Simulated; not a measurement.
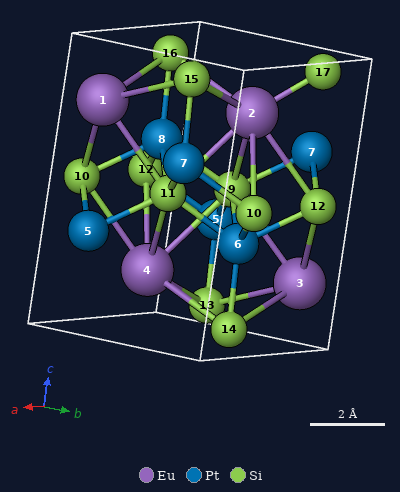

The starting structure (ball-and-stick view of the cell of the calculation, seen at an oblique angle; atoms are numbered from 1 in the order of the input). An atom can appear more than once, as a periodic image.

## Geometry relaxation, with input and output: Eu$_{4}$Pt$_{4}$Si$_{9}$ (part 1 of 4)

Eu$_{4}$Pt$_{4}$Si$_{9}$ (defect cell, 17 atoms in the cell), computed with DFT PBEsol, scalar-relativistic, plane waves, PAW, spin-polarised.

The structure derives from a Materials Project entry. It belongs to a series of runs on one base structure; here: Si_i, charge +0, atoms relaxed at the host's cell. Figures and captions count atoms from 1; the log counts them from 0 in places.

Input file:
```yaml
crystal:
  lattice:
    - [-4.2631977903, 0.0, -4.1591552641]
    - [-4.2631977903, 0.0, 4.1591552641]
    - [-2.1315988951, 8.3928149375, 0.0]
  atoms:
    - { symbol: Eu, position: [0.9273808952, 0.1773808952, 0.790476419], spin: 7.28 }
    - { symbol: Eu, position: [0.4299550693, 0.677436254, 0.7900163038], spin: 7.28 }
    - { symbol: Eu, position: [0.0532364631, 0.8222262878, 0.2072026911], spin: 7.28 }
    - { symbol: Eu, position: [0.5726191048, 0.3226191048, 0.209523581], spin: 7.28 }
    - { symbol: Pt, position: [0.0356280473, 0.2856280473, 0.3574878108] }
    - { symbol: Pt, position: [0.5356280473, 0.7856280473, 0.3574878108] }
    - { symbol: Pt, position: [0.9643719527, 0.7143719527, 0.6425121892] }
    - { symbol: Pt, position: [0.4643719527, 0.2143719527, 0.6425121892] }
    - { symbol: Si, position: [0.2505742517, 0.5005742517, 0.4977029933] }
    - { symbol: Si, position: [0.7505742517, 0.0005742517, 0.4977029933] }
    - { symbol: Si, position: [0.7494257483, 0.4994257483, 0.5022970067] }
    - { symbol: Si, position: [0.2494257483, 0.9994257483, 0.5022970067] }
    - { symbol: Si, position: [0.1063924545, 0.3563924545, 0.074430182] }
    - { symbol: Si, position: [0.6063924545, 0.8563924545, 0.074430182] }
    - { symbol: Si, position: [0.8939686832, 0.6382837934, 0.9195862309] }
    - { symbol: Si, position: [0.3996336211, 0.1440291811, 0.9265240081] }
    - { symbol: Si, position: [0.16902966, 0.8551327348, 0.9444671353] }
basis:
  ecutwfc: 420
  xc_grid: 2
kpoints:
  mp_grid: { grid: [4, 4, 3], shift: [0.5, 0.5, 0.0] }
hamiltonian:
  xc: pbesol
scf:
  occupations: { method: gaussian, width: 0.05 }
  lower_state_search: "off"
output:
  forces: true
  stress: false
  eigenvalues: true
  populations: true
  hubbard: { sites: [{ species: Eu, l: f }] }
magnetization:
  spin_polarized: true
relax:
  adjacent_minimum: "off"
  f_tol: 0.03
  max_steps: 40
```

Run on 8 threads of Intel Xeon (Granite Rapids), 32 GiB of memory available, shared host.

Command:
```bash
dft run input.yaml --threads 8 --pin off --max-ram 14336MiB --backend cpu --events-out ev --progress --plain --runs-dir out
```

What the program printed:
```
Eu: projections on atomic orbitals take those of the free atom [Kr 4d10] 4f7 5s2 5p6 5d0 6s2, of charge +0.00 (hamiltonian.pseudopotentials.projection_atoms); the dataset's partial waves leave at most 1.0e-3 of an orbital's norm unspanned inside its sphere
Engine: dft, x86_64-unknown-linux-gnu
Pseudopotentials: kind: paw
Pseudopotential: Eu, paw, valence charge 17, recommended cutoff 420 eV (normal), Eu.paw
Pseudopotential: Pt, paw, valence charge 18, recommended cutoff 420 eV (normal), Pt.paw
Pseudopotential: Si, paw, valence charge 4, recommended cutoff 420 eV (normal), Si.paw
Functional definition: PBEsol
  exchange = pbesol_x
  correlation = pbesol_c
Crystal: 17 atoms, lattice volume = 297.631 Å³
Basis set: ecut = 420 eV, 5795 PW (Γ), exchange–correlation on 80×80×120 points (8 copies of the dense FFT grid, shifted against one another)
Bands: 124, of which v1, the nominal top of the filled ones, is band 88 counted from 1 (87 counted from 0)
Symmetry: 1 space group operations
Space group: P1 (ITA 1), of the structure as read, at distance tolerance 6.7e-5 Å
Magnetic group: BNS 1.1 (UNI 1), of the structure as read, at distance tolerance 6.7e-5 Å
k-points: 24 of 48 (time reversal used)
Non-local potential: Eu, projectors of the file, l = 0: 3, l = 1: 2, l = 2: 2, l = 3: 3
Non-local potential: Pt, projectors of the file, l = 0: 3, l = 1: 2, l = 2: 2, l = 3: 1
Non-local potential: Si, projectors of the file, l = 0: 2, l = 1: 2, l = 2: 2
PAW form: soft (Blöchl's): semilocal exchange-correlation on the pseudo side does not see the compensation charge
PAW frozen core: Eu, regenerated for the run's functional, and the local potential with it (the file was generated under x = pbe(κ = 0.804, μ = 0.2195149727645171), c = pbe(β = 0.06672455060314922))
PAW frozen core: Pt, regenerated for the run's functional, and the local potential with it (the file was generated under x = pbe(κ = 0.804, μ = 0.2195149727645171), c = pbe(β = 0.06672455060314922))
PAW frozen core: Si, regenerated for the run's functional, and the local potential with it (the file was generated under x = pbe(κ = 0.804, μ = 0.2195149727645171), c = pbe(β = 0.06672455060314922))
PAW one-centre angular grid: Eu, 590 points (default); XC on 64 Gauss nodes
PAW one-centre angular grid: Pt, 590 points (default); XC on 64 Gauss nodes
PAW one-centre angular grid: Si, 110 points (default); XC on 64 Gauss nodes
Initial density: superposition of atomic densities (chi_scale 0.1, normalization cell)
Starting moments: Σ|m| = 29.12 μB on 4 of 17 sites
Initial wavefunctions: pseudopotential atomic-orbital guess
Functional: x = pbesol(κ = 0.804, μ = 0.12345679012345678), c = pbesol(β = 0.046)
SCF iter   1: F=—  HF=-89796.128994 eV  |F-HF|=—  |Δ(HF+E_count)|=         —  Δρ=2.21e-1 (↑2.21e-1 ↓1.74e-1)  dr2=7.34e1  dr2_m=9.98e1  M=29.376 μB ∫|m|=29.652 μB  β_m=1.00  ethr=3.10e-3  ⟨swp⟩=6.2  Hψ=24003  notcnv=0  defer=22
preconditioner: auto → Kerker (q_TF=auto, 2.500 Å⁻¹)  [metal: Δε(μ)=0.006 eV  Ē_g=8.865 eV  σ=0.050 eV  W_gap=0.07  n_scr=84 (ndim 8)  ℏωp=25.1 eV  f_vac=0.000  D(μ)=10.58/eV (n_scr^D=88)]
spin=Collinear: Kerker preconditioning applied to the charge; magnetization (m = ρ↑ − ρ↓) channel mixes plain (no charge-response kernel on spin).
SCF iter   2: F=—  HF=-89768.743225 eV  |F-HF|=—  |Δ(HF+E_count)|=    2.74e1  Δρ=4.20e-2 (↑4.20e-2 ↓2.81e-2)  dr2=1.70e1  dr2_m=4.44e-1  M=25.679 μB ∫|m|=26.285 μB  β_m=0.30  ethr=3.10e-3  ⟨swp⟩=3.8  Hψ=14065  notcnv=0  defer=772
SCF iter   3: F=—  HF=-89781.647110 eV  |F-HF|=—  |Δ(HF+E_count)|=    1.29e1  Δρ=5.88e-2 (↑5.88e-2 ↓1.59e-2)  dr2=1.24e1  dr2_m=2.94e0  M=28.124 μB ∫|m|=28.583 μB  β_m=1.00  ethr=3.10e-3  ⟨swp⟩=3.3  Hψ=12560  notcnv=0  defer=844
SCF iter   4: F=—  HF=-89789.180181 eV  |F-HF|=—  |Δ(HF+E_count)|=    7.53e0  Δρ=2.22e-2 (↑2.22e-2 ↓8.23e-3)  dr2=2.50e0  dr2_m=2.70e-1  M=27.649 μB ∫|m|=27.966 μB  β_m=0.30  ethr=3.10e-3  ⟨swp⟩=3.6  Hψ=13403  notcnv=0  defer=803
SCF iter   5: F=—  HF=-89794.642860 eV  |F-HF|=—  |Δ(HF+E_count)|=    5.46e0  Δρ=2.06e-1 (↑2.06e-1 ↓9.79e-3)  dr2=1.56e2  dr2_m=2.90e1  M=23.031 μB ∫|m|=23.601 μB  β_m=0.30  ethr=1.42e-3  ⟨swp⟩=4.9  Hψ=15781  notcnv=0  defer=824
SCF iter   6: F=—  HF=-89795.678609 eV  |F-HF|=—  |Δ(HF+E_count)|=    1.04e0  Δρ=9.93e-2 (↑9.93e-2 ↓2.91e-2)  dr2=5.66e1  dr2_m=3.79e0  M=24.110 μB ∫|m|=24.572 μB  β_m=0.30  ethr=1.42e-3  ⟨swp⟩=4.0  Hψ=12966  notcnv=0  defer=785
SCF iter   7: F=—  HF=-89796.335006 eV  |F-HF|=—  |Δ(HF+E_count)|=   6.56e-1  Δρ=1.18e-1 (↑1.18e-1 ↓3.74e-2)  dr2=8.50e1  dr2_m=4.75e0  M=24.186 μB ∫|m|=24.639 μB  β_m=0.30  ethr=1.42e-3  ⟨swp⟩=3.6  Hψ=10847  notcnv=0  defer=806
SCF iter   8: F=—  HF=-89796.536191 eV  |F-HF|=—  |Δ(HF+E_count)|=   2.01e-1  Δρ=1.58e-1 (↑1.58e-1 ↓4.39e-2)  dr2=7.53e1  dr2_m=2.25e1  M=24.955 μB ∫|m|=25.428 μB  β_m=0.30  ethr=1.42e-3  ⟨swp⟩=3.6  Hψ=14010  notcnv=0  defer=788
SCF iter   9: F=—  HF=-89796.228471 eV  |F-HF|=—  |Δ(HF+E_count)|=   3.08e-1  Δρ=4.60e-2 (↑4.60e-2 ↓3.58e-2)  dr2=1.58e0  dr2_m=4.35e0  M=26.773 μB ∫|m|=27.147 μB  β_m=0.30  ethr=1.42e-3  ⟨swp⟩=3.1  Hψ=12325  notcnv=0  defer=784
SCF iter  10: F=—  HF=-89796.626101 eV  |F-HF|=—  |Δ(HF+E_count)|=   3.98e-1  Δρ=4.65e-2 (↑4.65e-2 ↓2.50e-2)  dr2=1.68e0  dr2_m=3.42e0  M=27.632 μB ∫|m|=27.907 μB  β_m=1.00  ethr=8.96e-4  ⟨swp⟩=4.6  Hψ=9035  notcnv=0  defer=814
SCF iter  11: F=—  HF=-89796.305522 eV  |F-HF|=—  |Δ(HF+E_count)|=   3.21e-1  Δρ=1.83e-2 (↑1.83e-2 ↓2.29e-3)  dr2=1.17e0  dr2_m=2.21e-1  M=27.547 μB ∫|m|=27.832 μB  β_m=0.30  ethr=8.96e-4  ⟨swp⟩=2.6  Hψ=10392  notcnv=0  defer=807
SCF iter  12: F=—  HF=-89796.529904 eV  |F-HF|=—  |Δ(HF+E_count)|=   2.24e-1  Δρ=1.28e-2 (↑1.28e-2 ↓1.60e-3)  dr2=6.72e-1  dr2_m=1.06e-1  M=27.225 μB ∫|m|=27.543 μB  β_m=0.30  ethr=6.62e-4  ⟨swp⟩=4.4  Hψ=7447  notcnv=0  defer=818
Mixer restart at iter 12: flushing history
spin-set hold released at iteration 12 (site moments contracting): the magnetisation degrees of freedom join the quasi-Newton model from the next iteration; the mixer history was flushed
SCF iter  13: F=—  HF=-89796.775968 eV  |F-HF|=—  |Δ(HF+E_count)|=   2.46e-1  Δρ=6.47e-2 (↑6.47e-2 ↓2.47e-3)  dr2=1.50e1  dr2_m=2.90e0  M=26.187 μB ∫|m|=26.675 μB  β_m=0.11  ethr=3.82e-4  ⟨swp⟩=3.8  Hψ=11267  notcnv=0  defer=791  recentre
SCF iter  14: F=—  HF=-89796.580927 eV  |F-HF|=—  |Δ(HF+E_count)|=   1.95e-1  Δρ=1.28e-2 (↑1.28e-2 ↓1.46e-3)  dr2=6.31e-1  dr2_m=1.06e-1  M=27.303 μB ∫|m|=27.612 μB  β_m=0.03  ethr=3.82e-4  ⟨swp⟩=3.4  Hψ=13592  notcnv=0  defer=843
SCF iter  15: F=—  HF=-89796.576364 eV  |F-HF|=—  |Δ(HF+E_count)|=   4.56e-3  Δρ=9.93e-3 (↑9.93e-3 ↓1.36e-3)  dr2=4.16e-1  dr2_m=6.28e-2  M=27.252 μB ∫|m|=27.569 μB  β_m=0.02  ethr=3.58e-4  ⟨swp⟩=3.6  Hψ=7228  notcnv=0  defer=843
SCF iter  16: F=—  HF=-89796.595797 eV  |F-HF|=—  |Δ(HF+E_count)|=   1.94e-2  Δρ=4.68e-3 (↑4.68e-3 ↓1.18e-3)  dr2=1.05e-1  dr2_m=1.38e-2  M=27.222 μB ∫|m|=27.547 μB  β_m=0.06  ethr=2.36e-4  ⟨swp⟩=4.6  Hψ=7482  notcnv=0  defer=836
SCF iter  17: F=—  HF=-89796.762398 eV  |F-HF|=—  |Δ(HF+E_count)|=   1.67e-1  Δρ=4.48e-2 (↑4.48e-2 ↓1.95e-3)  dr2=7.01e0  dr2_m=1.39e0  M=26.375 μB ∫|m|=26.848 μB  β_m=0.06  ethr=5.98e-5  ⟨swp⟩=3.4  Hψ=11623  notcnv=0  defer=799  recentre
SCF iter  18: F=—  HF=-89796.677136 eV  |F-HF|=—  |Δ(HF+E_count)|=   8.53e-2  Δρ=2.67e-3 (↑2.67e-3 ↓6.10e-4)  dr2=2.98e-2  dr2_m=5.56e-3  M=27.123 μB ∫|m|=27.466 μB  β_m=0.06  ethr=5.98e-5  ⟨swp⟩=3.4  Hψ=12446  notcnv=0  defer=813
SCF iter  19: F=—  HF=-89796.680508 eV  |F-HF|=—  |Δ(HF+E_count)|=   3.37e-3  Δρ=1.44e-3 (↑1.44e-3 ↓5.26e-4)  dr2=1.41e-2  dr2_m=1.25e-3  M=27.173 μB ∫|m|=27.510 μB  β_m=0.08  ethr=1.69e-5  ⟨swp⟩=2.8  Hψ=6039  notcnv=0  defer=807
SCF iter  20: F=—  HF=-89796.682532 eV  |F-HF|=—  |Δ(HF+E_count)|=   2.02e-3  Δρ=3.41e-3 (↑3.41e-3 ↓4.79e-4)  dr2=5.53e-2  dr2_m=6.80e-3  M=27.216 μB ∫|m|=27.545 μB  β_m=0.08  ethr=8.00e-6  ⟨swp⟩=2.0  Hψ=6278  notcnv=0  defer=807
SCF iter  21: F=—  HF=-89796.684405 eV  |F-HF|=—  |Δ(HF+E_count)|=   1.87e-3  Δρ=4.53e-3 (↑4.53e-3 ↓3.83e-4)  dr2=8.69e-2  dr2_m=1.29e-2  M=27.233 μB ∫|m|=27.560 μB  β_m=0.09  ethr=8.00e-6  ⟨swp⟩=2.8  Hψ=5790  notcnv=0  defer=807
SCF iter  22: F=—  HF=-89796.681811 eV  |F-HF|=—  |Δ(HF+E_count)|=   2.59e-3  Δρ=2.69e-3 (↑2.69e-3 ↓1.89e-4)  dr2=3.05e-2  dr2_m=4.63e-3  M=27.200 μB ∫|m|=27.534 μB  β_m=0.09  ethr=8.00e-6  ⟨swp⟩=1.7  Hψ=5887  notcnv=0  defer=807
SCF iter  23: F=—  HF=-89796.681069 eV  |F-HF|=—  |Δ(HF+E_count)|=   7.42e-4  Δρ=1.69e-3 (↑1.69e-3 ↓1.35e-4)  dr2=1.27e-2  dr2_m=1.84e-3  M=27.184 μB ∫|m|=27.522 μB  β_m=0.08  ethr=8.00e-6  ⟨swp⟩=2.4  Hψ=5457  notcnv=0  defer=807
SCF iter  24: F=—  HF=-89796.680545 eV  |F-HF|=—  |Δ(HF+E_count)|=   5.25e-4  Δρ=4.01e-4 (↑4.01e-4 ↓9.21e-5)  dr2=2.93e-4  dr2_m=1.37e-4  M=27.152 μB ∫|m|=27.496 μB  β_m=0.17  ethr=7.20e-6  ⟨swp⟩=2.1  Hψ=6162  notcnv=0  defer=807
SCF iter  25: F=—  HF=-89796.680530 eV  |F-HF|=—  |Δ(HF+E_count)|=   1.45e-5  Δρ=1.86e-4 (↑1.86e-4 ↓5.23e-5)  dr2=2.68e-4  dr2_m=2.18e-5  M=27.155 μB ∫|m|=27.499 μB  β_m=0.15  ethr=1.66e-7  ⟨swp⟩=1.9  Hψ=5982  notcnv=0  defer=807
SCF iter  26: F=—  HF=-89796.680524 eV  |F-HF|=—  |Δ(HF+E_count)|=   6.27e-6  Δρ=1.36e-4 (↑1.36e-4 ↓3.31e-5)  dr2=5.73e-5  dr2_m=1.37e-5  M=27.156 μB ∫|m|=27.500 μB  β_m=0.12  ethr=1.52e-7  ⟨swp⟩=1.5  Hψ=5500  notcnv=0  defer=807
SCF iter  27: F=-89796.680516 eV  HF=-89796.680522 eV  |F-HF|=5.64e-6  |Δ(HF+E_count)|=   2.31e-6  Δρ=3.98e-5 (↑3.98e-5 ↓3.35e-5)  dr2=1.16e-5  dr2_m=1.26e-6  M=27.154 μB ∫|m|=27.499 μB  ethr=1.28e-8  ⟨swp⟩=12.3  Hψ=30872  notcnv=0
SCF 1 converged in 27 iterations: F = -89796.680516 eV  dr2 = 1.16e-5
  greatest PAW one-centre occupation: 1.000 electrons in one spin orbital (limit 2), on the Pt atom at site 6 (counted from 0), in its partial waves of l = 0
relax step   1: F+E_penalty+E_count = -89796.68051596 eV  Δ(F+E_penalty+E_count) = +0.000e0 eV  max|allowed force component| = 5.839e0 eV/Å  Δτ_max = 0.0000 Å  (27 SCF iters, dr2 threshold 2.25e-5 eV, accepted)
Initial density: handed on by an earlier stage of this run
Starting moments: Σ|m| = 29.12 μB on 4 of 17 sites; this step starts from the density that it was given
Initial wavefunctions: those handed on with the density
iter 1 solved again at ethr=1.68e-3 eV; its pass at ethr=3.10e-3 eV (dr2=2.96e0 eV) is discarded
```

The PBEsol relaxation behind this (17 atoms in its input) needed 4.8 min of wall time on 8 threads of Intel Xeon 6975P-C (Granite Rapids). The machine was shared, and the program was a development build.
